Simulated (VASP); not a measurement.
# Neighbours in MnTeS, shell by shell

MnTeS in the trigonal space group P3m1, with a = 3.698 Å and c = 5.347 Å. The picture shows the structure after relaxing cell and atoms with LDA+U in VASP.

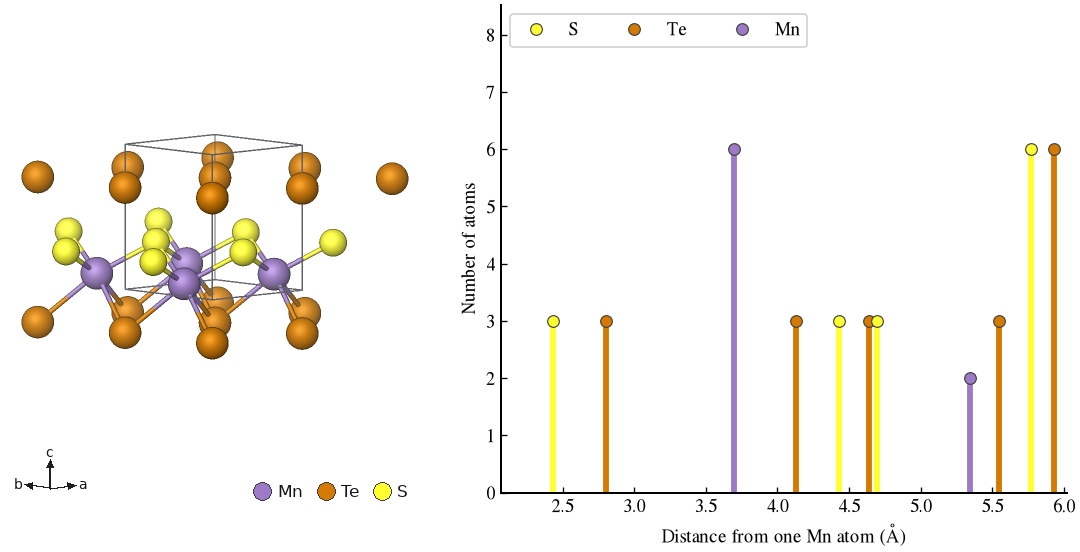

Counting outward from one Mn, the atoms come in shells: 3 S at 2.43 Å, 3 Te at 2.80 Å, 6 Mn at 3.70 Å and 3 Te at 4.13 Å. A pair distribution function has its peaks at these distances, each broadened by the atoms' motion. The nearest other Mn atoms lie 3.70 Å away, 1.52 times as far as the first shell.

| distance (Å) | element | atoms |
| --- | --- | --- |
| 2.434 | S | 3 |
| 2.799 | Te | 3 |
| 3.698 | Mn | 6 |
| 4.131 | Te | 3 |
| 4.427 | S | 3 |
| 4.638 | Te | 3 |
| 4.692 | S | 3 |
| 5.347 | Mn | 2 |
| 5.544 | Te | 3 |
| 5.768 | S | 6 |
| 5.931 | Te | 6 |

The structure was constructed for the calculation and doesn't come from an experiment.

Run time: 2 min on 1 MPI rank of Intel Xeon 6975P-C (Granite Rapids), shared host (VASP, cell relaxation, LDA+U, spin-polarised, MnTeS, 3 atoms, k-mesh 6×6×4, cutoff 400 eV).
